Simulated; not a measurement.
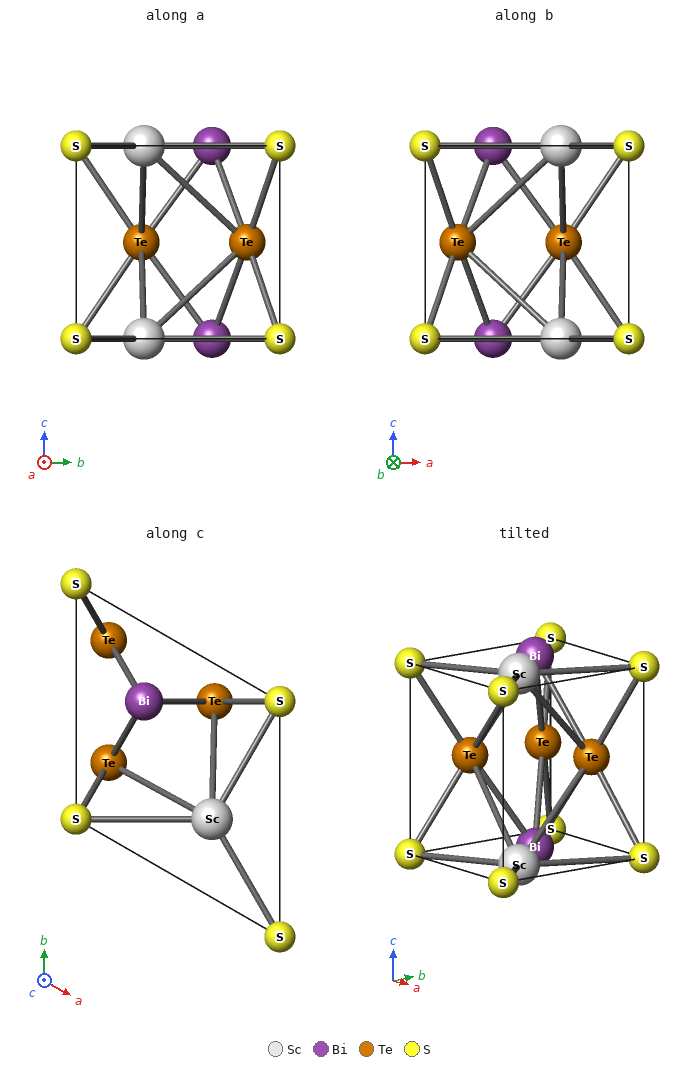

Structure drawing (ball-and-stick), viewed along the a axis, along the b axis, along the c axis and slightly off an axis. Lines trace the edges of the conventional unit cell.

Lattice parameters: a = 6.3313 Å, b = 6.3313 Å, c = 5.1881 Å, α = 90.000°, β = 90.000°, γ = 120.000°.

Q: Give the structure in the form of a CIF in P1 with every atom of the cell, with free fractional coordinates to two decimals.

A:
```cif
data_structure
_symmetry_space_group_name_H-M 'P 1'
_symmetry_Int_Tables_number 1
_cell_length_a 6.3313
_cell_length_b 6.3313
_cell_length_c 5.1881
_cell_angle_alpha 90.000
_cell_angle_beta 90.000
_cell_angle_gamma 120.000
_cell_volume 180.10
loop_
_atom_site_label
_atom_site_type_symbol
_atom_site_fract_x
_atom_site_fract_y
_atom_site_fract_z
_atom_site_occupancy
Sc1 Sc 0.6667 0.3333 0.00 1
Bi1 Bi 0.3333 0.6667 0.00 1
Te1 Te 0.68 0.84 0.50 1
Te2 Te 0.16 0.84 0.50 1
Te3 Te 0.16 0.32 0.50 1
S1 S 0.00 0.00 0.00 1
```

Provenance: a structure type filled with these elements by a generator (whether the compound takes this form wasn't checked). Earlier steps of the study may have refined or changed the cell and positions. A calculation with the program used it as input.

Timing: the PBE single point behind this (6 atoms in its input) took 28 s of wall time on one thread of Intel Xeon 6975P-C (Granite Rapids), with a peak memory of 0.53 GiB. The command was `dft run input.yaml --threads 1 --pin off --max-ram 2560MiB --backend cpu --events-out ev --progress --plain --runs-dir out`. The host was shared, and the program was a development build.
